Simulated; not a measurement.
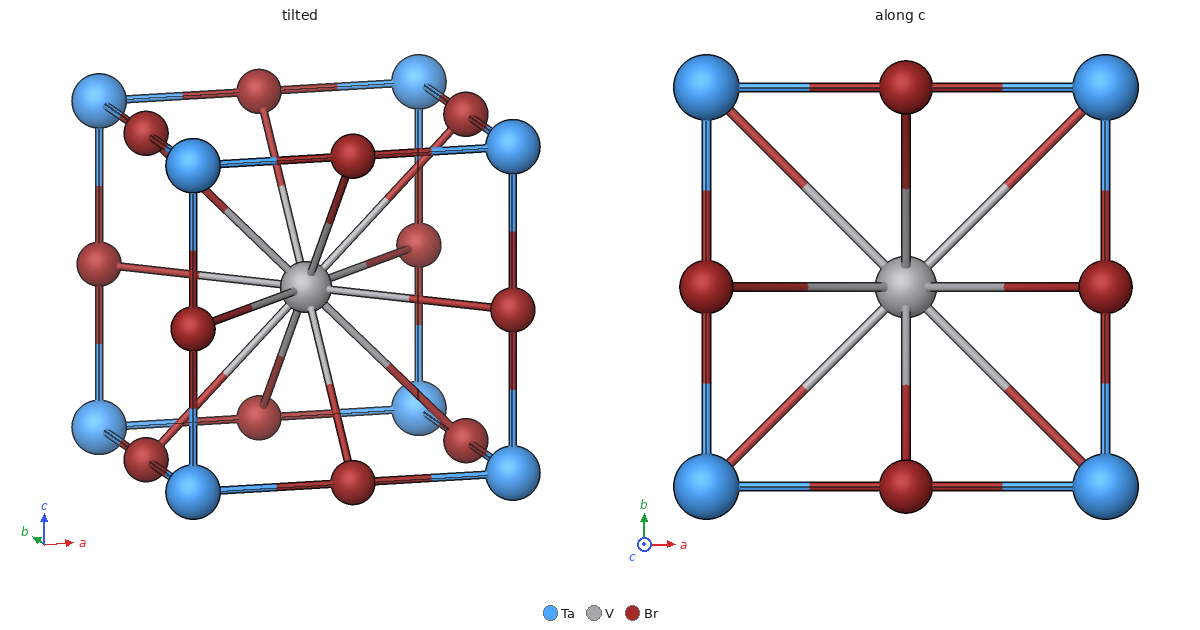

The crystal in a ball-and-stick representation, seen slightly off an axis and along the c axis. Atoms at the boundary of the conventional unit cell (the box) are drawn once for each face, edge or corner they touch. Cell: a = 5.16 Å, b = 5.16 Å, c = 5.16 Å, α = 90.00°, β = 90.00°, γ = 90.00°.

The starting point was a structure type filled with these elements by a generator (whether the compound takes this form wasn't checked). Earlier steps of the study may have refined or changed the cell and positions. It went into a calculation with the program.

**Give a description of the structure.**

Formula: TaVBr3. Symmetry: Pm-3m (No. 221), primitive cubic lattice. The structure is of the kind named cubic perovskite with the larger cation on the octahedral site (an inverted filling). Cell content 1 Ta, 1 V, 3 Br; Z = 1. Around each Ta lie six Br in an octahedral arrangement at about 2.6 Å. Around each V lie twelve Br in a cuboctahedral arrangement at about 3.7 Å. About every Br there are four V and two Ta in a distorted octahedral arrangement (about 3.7 Å to V, 2.6 Å to Ta). The bonds build a three-dimensional framework.

Theory: DFT PBE, scalar-relativistic, plane waves, PAW. Numerical settings: E_cut = 420 eV, k-point mesh 8×8×8, Gaussian smearing of 0.1 eV, collinear spins.

**Which atoms carry magnetic moments in this run, and how do they order?**

The state reached is ferromagnetic. Sizes: Ta 0.3 μB and V 3.8 μB; net moment 4.9 μB in the run's cell of 5 atoms.

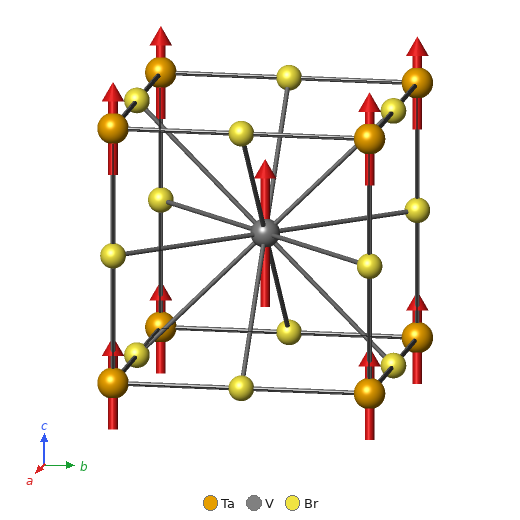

Site moments above 0.25 μB as arrows, small induced ones on non-metal atoms left out (red along the largest or up, blue against, purple across). The run's cell of 5 atoms is drawn.

**Is the electronic structure metallic or gapped?**

A metal: bands cross the Fermi level.

**What does a Bader analysis give?**

Ta +1.46 e; V +0.64 e; Br -0.70 e.

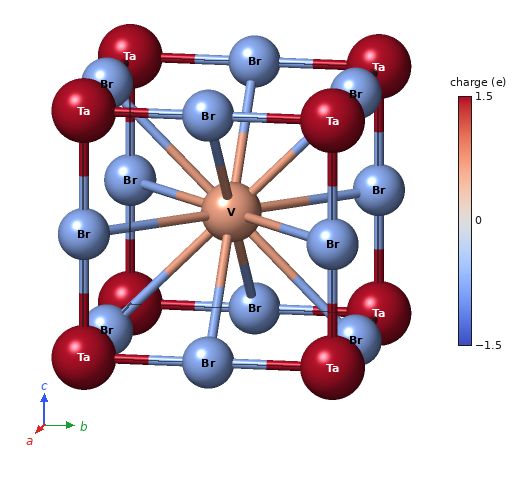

The atoms coloured by those charges. The run's cell of 5 atoms is drawn.

**Is the structure in equilibrium?**

Yes. All forces vanish to within 0.01 eV/Å. The pressure is 0.1 GPa, close to zero.

Time and hardware: the PBE single point behind this (5 atoms in its input) took 8.1 min of wall time on one thread of Arm Neoverse V1, with a peak memory of 1.6 GiB. Command: `dft run input.yaml --threads 1 --pin off --max-ram 2048MiB --backend cpu --events-out ev --progress --plain --runs-dir out`. The host was shared with other jobs. The program was a development build.
